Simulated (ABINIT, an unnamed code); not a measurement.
**CsBr (Pm-3m): Raman and infrared activity**

Which lines does CsBr (Pm-3m) show in Raman and infrared spectra?

Program: ABINIT 10.8.3. Level of theory: DFT LDA, scalar-relativistic, plane waves, PseudoDojo norm-conserving pseudopotentials. Results are calculated unless marked as measured.

The database entry behind the starting cell differs from later determinations by our own check (0.1 to 0.3 % short, probably kX units), so it need not match the best structure at ambient conditions.

### 1. Set-up

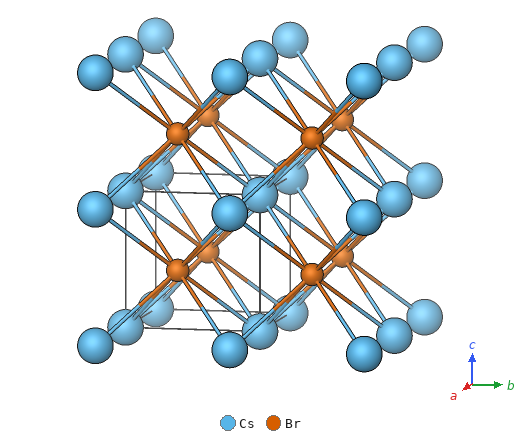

The starting structure, seen slightly off an axis (caesium blue, bromine orange). 2×2×2 cells are drawn. Some periodic images of atoms are drawn too.

### 2. Relaxation

The harmonic expansion needs vanishing forces, and a free crystal bears no stress, so cell and atoms are brought to rest. Stress is more sensitive to the basis than forces are: the last 3 Ha under the cutoff are smoothed with ecutsm, and the cutoff is raised above that of the later runs.

The starting cell comes from a relaxation made beforehand in the unnamed code (LDA, PseudoDojo NC).

File relax.abi:

```
# relaxation
ionmov 2
optcell 2
dilatmx 1.08
ntime 40
tolmxf 1.0d-05
tolvrs 1.0d-14
prtwf 0
prtden 0
chksymtnons 0

# basis, mesh and filling
ecut 24.0
ecutsm 3.0
ngkpt 6 6 6
nshiftk 1
shiftk 0.0 0.0 0.0
istwfk *1
occopt 1
nband 8
nstep 100
diemac 9.0
prtebands 0
prtgsr 0

# cell and atoms
acell 3*1.0 Angstrom
rprim 
    4.139740315 0.0 0.0
    0.0 4.139740315 0.0
    0.0 0.0 4.139740315
ntypat 2
znucl 55 35
natom 2
typat 1 2
xred 
    0.0 0.0 0.0
    0.5 0.5 0.5
pp_dirpath "./pseudo"
pseudos "Cs.upf, Br.upf"
```

Launch:

```
$ OMP_NUM_THREADS=1 mpirun -n 2 abinit relax.abi > relax.log
```

Numbers of over 12 decimals in the logs are rounded to 6 here.

relax.abo, the main output file:

```text
[banners, grids, parts of the stress and lines that vanish by symmetry left out]
- input  file    -> relax.abi
- output file    -> relax.abo
- root for input  files -> relaxi
[...]
Symmetries : space group Pm -3 m (#221); Bravais cP (primitive cubic)
[...]
mpw =        3448          nfft =       64000          nkpt =          20
[...]
== DATASET  1 ==================================================================
[...]
cutoff_energies: {ecut:  24.0, pawecutdg:  -1.0, }
[...]
ETOT  1  -39.342824124045    -3.934E+01 1.081E-02 7.435E+01
 ETOT  2  -39.355271232063    -1.245E-02 9.662E-06 1.711E+00
 ETOT  3  -39.355667928241    -3.967E-04 3.619E-06 3.313E-01
 ETOT  4  -39.355699759151    -3.183E-05 6.448E-07 1.377E-03
 ETOT  5  -39.355699860745    -1.016E-07 1.459E-08 2.034E-05
[...]
At SCF step   13       vres2   =  2.97E-15 < tolvrs=  1.00E-14 =>converged.
[...]
sigma(1 1)=  9.07976477E-07  sigma(3 2)=  0.00000000E+00
  sigma(2 2)=  9.07976477E-07  sigma(3 1)=  0.00000000E+00
  sigma(3 3)=  9.07976477E-07  sigma(2 1)=  0.00000000E+00
[...]
convergence: {deltae:  1.421E-14, res2:  2.969E-15, residm:  4.211E-18, diffor: null, }
etotal    :  -3.93556999E+01
[...]
ETOT  1  -39.355699894630    -3.936E+01 2.770E-11 2.067E-05
[...]
At SCF step    8       vres2   =  6.21E-16 < tolvrs=  1.00E-14 =>converged.
[...]
sigma(1 1)=  8.49527638E-07  sigma(3 2)=  0.00000000E+00
  sigma(2 2)=  8.49527638E-07  sigma(3 1)=  0.00000000E+00
  sigma(3 3)=  8.49527638E-07  sigma(2 1)=  0.00000000E+00
[...]
convergence: {deltae:  1.634E-13, res2:  6.215E-16, residm:  2.488E-18, diffor: null, }
etotal    :  -3.93556999E+01
[...]
ETOT  1  -39.355699295933    -3.936E+01 8.638E-08 4.348E-03
[...]
ETOT  9  -39.355700139707     6.821E-13 3.103E-17 1.630E-14
 ETOT 10  -39.355700139706     3.268E-13 2.146E-18 1.956E-15
 At SCF step   10       vres2   =  1.96E-15 < tolvrs=  1.00E-14 =>converged.
[...]
sigma(1 1)= -1.85038564E-09  sigma(3 2)=  0.00000000E+00
  sigma(2 2)= -1.85038564E-09  sigma(3 1)=  0.00000000E+00
  sigma(3 3)= -1.85038564E-09  sigma(2 1)=  0.00000000E+00
[...]
convergence: {deltae:  3.268E-13, res2:  1.956E-15, residm:  2.146E-18, diffor: null, }
etotal    :  -3.93557001E+01
[...]
At Broyd/MD step   3, gradients are converged :
[...]
sigma(1 1)= -1.85038564E-09  sigma(3 2)=  0.00000000E+00
  sigma(2 2)= -1.85038564E-09  sigma(3 1)=  0.00000000E+00
  sigma(3 3)= -1.85038564E-09  sigma(2 1)=  0.00000000E+00
[...]
- sigma(1 1)= -5.44402251E-05  sigma(3 2)=  0.00000000E+00
- sigma(2 2)= -5.44402251E-05  sigma(3 1)=  0.00000000E+00
- sigma(3 3)= -5.44402250E-05  sigma(2 1)=  0.00000000E+00
[...]
fcart     -0.0000000000E+00 -0.0000000000E+00 -0.0000000000E+00
           strten     -1.8503856394E-09 -1.8503856403E-09 -1.8503856390E-09
================================================================================

[key lines of the parts left out:]
pressure_GPa:   5.4440E-05
Total energy (etotal) [Ha]= -3.93557001397064E+01
```

Run time: 48 s. Hardware: 2 MPI ranks of Arm Neoverse N1, shared host; 95 s of CPU time.

Little changed from the start: no atom moved by 0.005 Å and no cell edge by 0.1 %.

Numbers from this step:

| Quantity | Value |
| --- | --- |
| volume per atom | 35.43 Å³ |
| pressure | 5.44e-5 GPa |

### 3. Ground state

First-order wavefunctions inherit every error of the ground state, hence the very tight tolvrs. The mesh is shifted off Γ, since shifted meshes converge sums over the zone faster.

File gs.abi:

```
# ground state
tolvrs 1.0d-16
prtden 1
prtwf 1

# basis, mesh and filling
ecut 18.0
ngkpt 6 6 6
nshiftk 1
shiftk 0.5 0.5 0.5
istwfk *1
occopt 1
nband 8
nstep 100
diemac 9.0
prtebands 0
prtgsr 0

# cell and atoms
acell 3*1.0 Angstrom
rprim 
    4.137990664 0.0 0.0
    0.0 4.137990664 0.0
    0.0 0.0 4.137990664
ntypat 2
znucl 55 35
natom 2
typat 1 2
xred 
    0.0 0.0 0.0
    0.5 0.5 0.5
pp_dirpath "./pseudo"
pseudos "Cs.upf, Br.upf"
```

Launch:

```
$ OMP_NUM_THREADS=1 mpirun -n 2 abinit gs.abi > gs.log
```

gs.abo, the main output file:

```text
[banners, grids, parts of the stress and lines that vanish by symmetry left out]
- input  file    -> gs.abi
- output file    -> gs.abo
- root for input  files -> gsi
[...]
Symmetries : space group Pm -3 m (#221); Bravais cP (primitive cubic)
[...]
mpw =        1761          nfft =       27000          nkpt =          10
[...]
== DATASET  1 ==================================================================
[...]
cutoff_energies: {ecut:  18.0, pawecutdg:  -1.0, }
[...]
ETOT  1  -39.339805474767    -3.934E+01 1.794E-02 3.102E+01
 ETOT  2  -39.354744550437    -1.494E-02 4.359E-06 6.323E-01
 ETOT  3  -39.355091390958    -3.468E-04 2.779E-06 1.462E-01
 ETOT  4  -39.355125732773    -3.434E-05 5.817E-07 5.594E-04
 ETOT  5  -39.355125825182    -9.241E-08 2.969E-09 1.154E-05
[...]
ETOT 12  -39.355125828130     1.279E-13 7.243E-19 2.363E-16
 ETOT 13  -39.355125828130     3.979E-13 3.248E-20 2.363E-17
 At SCF step   13       vres2   =  2.36E-17 < tolvrs=  1.00E-16 =>converged.
[...]
sigma(1 1)=  8.85422729E-06  sigma(3 2)=  0.00000000E+00
  sigma(2 2)=  8.85422729E-06  sigma(3 1)=  0.00000000E+00
  sigma(3 3)=  8.85422729E-06  sigma(2 1)=  0.00000000E+00
[...]
convergence: {deltae:  3.979E-13, res2:  2.363E-17, residm:  3.248E-20, diffor: null, }
etotal    :  -3.93551258E+01
[...]
sigma(1 1)=  8.85422729E-06  sigma(3 2)=  0.00000000E+00
  sigma(2 2)=  8.85422729E-06  sigma(3 1)=  0.00000000E+00
  sigma(3 3)=  8.85422729E-06  sigma(2 1)=  0.00000000E+00
[...]
- sigma(1 1)=  2.60500360E-01  sigma(3 2)=  0.00000000E+00
- sigma(2 2)=  2.60500360E-01  sigma(3 1)=  0.00000000E+00
- sigma(3 3)=  2.60500360E-01  sigma(2 1)=  0.00000000E+00
[...]
fcart     -0.0000000000E+00 -0.0000000000E+00 -0.0000000000E+00
           strten      8.8542272859E-06  8.8542272859E-06  8.8542272859E-06
================================================================================

[key lines of the parts left out:]
pressure_GPa:  -2.6050E-01
```

It took 7.9 s on 2 MPI ranks; 16 s of CPU time.

Numbers from this step:

```yaml
pressure: -0.2605 GPa
```

The cell stands at -0.26 GPa: the relaxation ran with a smoothed and higher cutoff and on another k mesh.

### 4. The gap at rest

Empty bands on the ground state's density check that the gap assumed so far is there in this cell.

File gap.abi:

```
# empty bands on the ground state's density
iscf -2
getden_filepath "gso_DEN"
tolwfr 1.0d-12
nbdbuf 2
prtwf 0

# basis, mesh and filling
ecut 18.0
ngkpt 6 6 6
nshiftk 1
shiftk 0.0 0.0 0.0
istwfk *1
occopt 1
nband 12
nstep 100
diemac 9.0
prtebands 0
prtgsr 0

# cell and atoms
acell 3*1.0 Angstrom
rprim 
    4.137990664 0.0 0.0
    0.0 4.137990664 0.0
    0.0 0.0 4.137990664
ntypat 2
znucl 55 35
natom 2
typat 1 2
xred 
    0.0 0.0 0.0
    0.5 0.5 0.5
pp_dirpath "./pseudo"
pseudos "Cs.upf, Br.upf"
```

Launch:

```
$ OMP_NUM_THREADS=1 mpirun -n 2 abinit gap.abi > gap.log
```

gap.abo, the main output file:

```text
[banners, grids, parts of the stress and lines that vanish by symmetry left out]
- input  file    -> gap.abi
- output file    -> gap.abo
- root for input  files -> gapi
[...]
Symmetries : space group Pm -3 m (#221); Bravais cP (primitive cubic)
[...]
mpw =        1775          nfft =       27000          nkpt =          20
[...]
== DATASET  1 ==================================================================
[...]
cutoff_energies: {ecut:  18.0, pawecutdg:  -1.0, }
[...]
-outvars: echo values of variables after computation
            acell      1.8897261259E+00  1.8897261259E+00  1.8897261259E+00 Bohr
================================================================================
```

It took 12 s on 2 MPI ranks.

Numbers from this step:

```
gap on the k-mesh : 4.530 eV
```

In this cell the gap on the mesh is 4.5 eV, direct, so fixed occupations hold.

### 5. Linear response at Γ

The derivative of the wavefunctions by k comes first, since the response to a field is built on it; then the field and the displacements that symmetry doesn't supply are solved at q = 0. By the 2n+1 theorem the first-order wavefunctions also give third derivatives: Raman tensors and the non-linear susceptibility.

It reads the wavefunctions written in step 3.

File dfpt_gamma.abi:

```
ndtset 3

# common to the responses
getwfk_filepath "gso_WFK"
kptopt 2
nqpt 1
qpt 0.0 0.0 0.0
asr 0
chneut 0

# d/dk
rfelfd1 2
rfdir1 1 1 1
iscf1 -3
tolwfr1 1.0d-20

# displacements, field
rfphon2 1
rfatpol2 1 2
rfdir2 1 1 1
rfelfd2 3
getddk2 1
tolvrs2 1.0d-10
prepanl2 1
prtden2 1

# third order
optdriver3 5
getden_filepath3 "gso_DEN"
get1den3 2
get1wf3 2
getddk3 1
d3e_pert1_elfd3 1
d3e_pert1_phon3 1
d3e_pert1_atpol3 1 2
d3e_pert1_dir3 1 1 1
d3e_pert2_elfd3 1
d3e_pert2_dir3 1 1 1
d3e_pert3_elfd3 1
d3e_pert3_dir3 1 1 1
usepead3 1
tolvrs3 1.0d-10

# basis, mesh and filling
ecut 18.0
ngkpt 6 6 6
nshiftk 1
shiftk 0.5 0.5 0.5
istwfk *1
occopt 1
nband 8
nstep 100
diemac 9.0
prtebands 0
prtgsr 0

# cell and atoms
acell 3*1.0 Angstrom
rprim 
    4.137990664 0.0 0.0
    0.0 4.137990664 0.0
    0.0 0.0 4.137990664
ntypat 2
znucl 55 35
natom 2
typat 1 2
xred 
    0.0 0.0 0.0
    0.5 0.5 0.5
pp_dirpath "./pseudo"
pseudos "Cs.upf, Br.upf"
```

Launch:

```
$ OMP_NUM_THREADS=1 mpirun -n 2 abinit dfpt_gamma.abi > dfpt_gamma.log
```

dfpt_gamma.abo, the main output file:

```text
[banners, grids, parts of the stress and lines that vanish by symmetry left out]
- input  file    -> dfpt_gamma.abi
- output file    -> dfpt_gamma.abo
- root for input  files -> dfpt_gammai
[...]
DATASET    1 : space group Pm -3 m (#221); Bravais cP (primitive cubic)
[...]
nfft =       27000          nkpt =         108
[...]
DATASET    2 : space group Pm -3 m (#221); Bravais cP (primitive cubic)
[...]
nfft =       27000          nkpt =         108
[...]
DATASET    3 : space group Pm -3 m (#221); Bravais cP (primitive cubic)
[...]
mpw =        1761          nfft =       27000          nkpt =         108
[...]
== DATASET  1 ==================================================================
[...]
cutoff_energies: {ecut:  18.0, pawecutdg:  -1.0, }
[...]
- 35.00000   7.00000  180309                  znucl, zion, pspdat
[...]
Perturbation : derivative vs k along direction   1
[...]
-ETOT  1  -11.426680966941     -1.143E+01 3.065E-02 0.000E+00
 ETOT  2  -11.433967913746     -7.287E-03 2.405E-04 0.000E+00
 ETOT  3  -11.434101873574     -1.340E-04 5.709E-06 0.000E+00
 ETOT  4  -11.434105724693     -3.851E-06 2.364E-07 0.000E+00
 ETOT  5  -11.434105850196     -1.255E-07 7.786E-09 0.000E+00
[...]
At SCF step   14   max residual=  9.97E-21 < tolwfr=  1.00E-20 =>converged.
[...]
Perturbation : derivative vs k along direction   2
[...]
-ETOT  1  -11.426657459975     -1.143E+01 1.916E-02 0.000E+00
[...]
At SCF step   14   max residual=  9.97E-21 < tolwfr=  1.00E-20 =>converged.
[...]
Perturbation : derivative vs k along direction   3
[...]
-ETOT  1  -11.426680974691     -1.143E+01 3.065E-02 0.000E+00
[...]
At SCF step   14   max residual=  9.97E-21 < tolwfr=  1.00E-20 =>converged.
[...]
1        1       1.2118638508   -0.0000000000
     1        2       0.0000000000    0.0000000000
     1        3       0.0000000000    0.0000000000
     2        1       0.0000000000    0.0000000000
     2        2       1.2118638507   -0.0000000000
     2        3       0.0000000000    0.0000000000
     3        1       0.0000000000    0.0000000000
     3        2       0.0000000000    0.0000000000
     3        3       1.2118638507   -0.0000000000
[...]
== DATASET  2 ==================================================================
[...]
cutoff_energies: {ecut:  18.0, pawecutdg:  -1.0, }
[...]
Perturbation : displacement of atom   1   along direction   1
[...]
-ETOT  1   1.099149     -5.809E+02 2.503E+00 2.408E+01
[...]
At SCF step   10       vres2   =  3.86E-12 < tolvrs=  1.00E-10 =>converged.
[...]
Perturbation : displacement of atom   2   along direction   1
[...]
-ETOT  1   1.032692     -5.291E+02 1.108E+00 2.908E+02
[...]
At SCF step   11       vres2   =  2.00E-12 < tolvrs=  1.00E-10 =>converged.
[...]
Perturbation : homogeneous electric field along direction   1
[...]
-ETOT  1  -51.097951881584     -5.110E+01 4.198E-01 6.761E+03
[...]
At SCF step   10       vres2   =  5.43E-11 < tolvrs=  1.00E-10 =>converged.
[...]
Perturbation : homogeneous electric field along direction   2
[...]
-ETOT  1  -51.093695160157     -5.109E+01 2.533E-01 6.762E+03
[...]
At SCF step   10       vres2   =  4.86E-11 < tolvrs=  1.00E-10 =>converged.
[...]
Perturbation : homogeneous electric field along direction   3
[...]
-ETOT  1  -51.097952073105     -5.110E+01 4.198E-01 6.761E+03
[...]
ETOT  9  -58.513455376748     -2.676E-10 1.736E-11 1.115E-08
 ETOT 10  -58.513455376768     -2.037E-11 4.488E-13 5.450E-11
 At SCF step   10       vres2   =  5.45E-11 < tolvrs=  1.00E-10 =>converged.
[...]
Dielectric tensor, in cartesian coordinates,
[...]
1    4   1    4         3.3818669289        -0.0000000000
   1    4   2    4        -0.0000000000        -0.0000000000
   1    4   3    4        -0.0000000000        -0.0000000000
   2    4   1    4        -0.0000000000        -0.0000000000
   2    4   2    4         3.3818669289        -0.0000000000
   2    4   3    4        -0.0000000000        -0.0000000000
   3    4   1    4        -0.0000000000        -0.0000000000
   3    4   2    4        -0.0000000000        -0.0000000000
   3    4   3    4         3.3818669289        -0.0000000000
  Effective charges, in cartesian coordinates,
[...]
1    1   1    4         1.3307179799         0.0000000000
   2    1   1    4         0.0000000000         0.0000000000
   3    1   1    4         0.0000000000         0.0000000000
   1    2   1    4        -1.3308969530         0.0000000000
   2    2   1    4         0.0000000000         0.0000000000
[...]
Effective charges, in cartesian coordinates,
[...]
2    4   1    2         0.0000000000         0.0000000000
   3    4   1    2         0.0000000000         0.0000000000
   1    4   2    2         0.0000000000         0.0000000000
   2    4   2    2        -1.3308970078         0.0000000000
   3    4   2    2         0.0000000000         0.0000000000
   1    4   3    2         0.0000000000         0.0000000000
   2    4   3    2         0.0000000000         0.0000000000
   3    4   3    2        -1.3308970078         0.0000000000
  Phonon wavevector (reduced coordinates) :  0.00000  0.00000  0.00000
 Phonon energies in Hartree :
[...]
Phonon frequencies in cm-1    :
-  1.357944E-01  1.357948E-01  1.357957E-01  8.118627E+01  8.118627E+01
-  8.118627E+01
  Phonon at Gamma, with non-analyticity in the
[...]
Phonon energies in Hartree :
[...]
Phonon frequencies in cm-1    :
-  1.357944E-01  1.357948E-01  1.358444E-01  8.118627E+01  8.118627E+01
-  1.178110E+02
  Phonon at Gamma, with non-analyticity in the
[...]
Phonon energies in Hartree :
[...]
Phonon frequencies in cm-1    :
-  1.357944E-01  1.357957E-01  1.358434E-01  8.118627E+01  8.118627E+01
-  1.178110E+02
  Phonon at Gamma, with non-analyticity in the
[...]
Phonon energies in Hartree :
[...]
Phonon frequencies in cm-1    :
-  1.357948E-01  1.357957E-01  1.358431E-01  8.118627E+01  8.118627E+01
-  1.178110E+02
[...]
== DATASET  3 ==================================================================
[...]
cutoff_energies: {ecut:  18.0, pawecutdg:  -1.0, }
[...]
1          1       -0.000000000       -0.000000000       -0.000000000
[...]
1          2       -0.000000000       -0.000000000       -0.000000000
[...]
1          3       -0.000000000       -0.000000000       -0.000000000
[...]
2          1       -0.000000000       -0.000000000       -0.000000000
[...]
2          2       -0.000000000       -0.000000000       -0.000000000
[...]
2          3       -0.000000000       -0.000000000       -0.000000000
[...]
strten2     0.0000000000E+00  0.0000000000E+00  0.0000000000E+00
           strten3     0.0000000000E+00  0.0000000000E+00  0.0000000000E+00
================================================================================
```

Run time: 5.7 min. Hardware: 2 MPI ranks; 11 min of CPU time.

Numbers from this step:

```yaml
miss_of_the_charge_sum_rule: 1.79e-4 e
largest_acoustic_frequency_at_the_zone_centre_before_the_sum_rule: 0.14 cm⁻¹
highest_optical_zone_centre_mode_no_lo_to_term: 81.19 cm⁻¹
lowest_optical_zone_centre_mode: 81.19 cm⁻¹
mean_high_frequency_dielectric_constant: 3.382
largest_born_charge_in_size_third_of_the_trace: 1.331 e
```

Born charge (rows field, columns displacement), before the sum rule (e), principal values of the symmetric part by kind of site:

```tsv
atom	atoms with these values	low	middle	high	mean
Cs1	1	1.33	1.33	1.33	1.33
Br2	1	-1.33	-1.33	-1.33	-1.33
```

In full for Br2:

```
-1.33  0.00  0.00
 0.00 -1.33  0.00
 0.00  0.00 -1.33
```

High-frequency dielectric tensor:

```
3.38 0.00 0.00
0.00 3.38 0.00
0.00 0.00 3.38
```

The acoustic modes at Γ come out as far as 0.1 cm⁻¹ from zero, where they should vanish, a small numerical error; the Born charges miss their sum rule by 1.8e-4 e, which is good.

[end of part 1 of 2]

[Host names and launcher messages were left out of these logs when they were recorded.]

[Logs are printed without paths, hosts, clocks, repeated set-up lines and the standing remarks that a program may print on its own settings, such as how far it seeks lower states.]

[Hosts, paths, dates, database ids (printed as entryN), source tags and the programs' standing remarks are cut or masked in the printed files.]
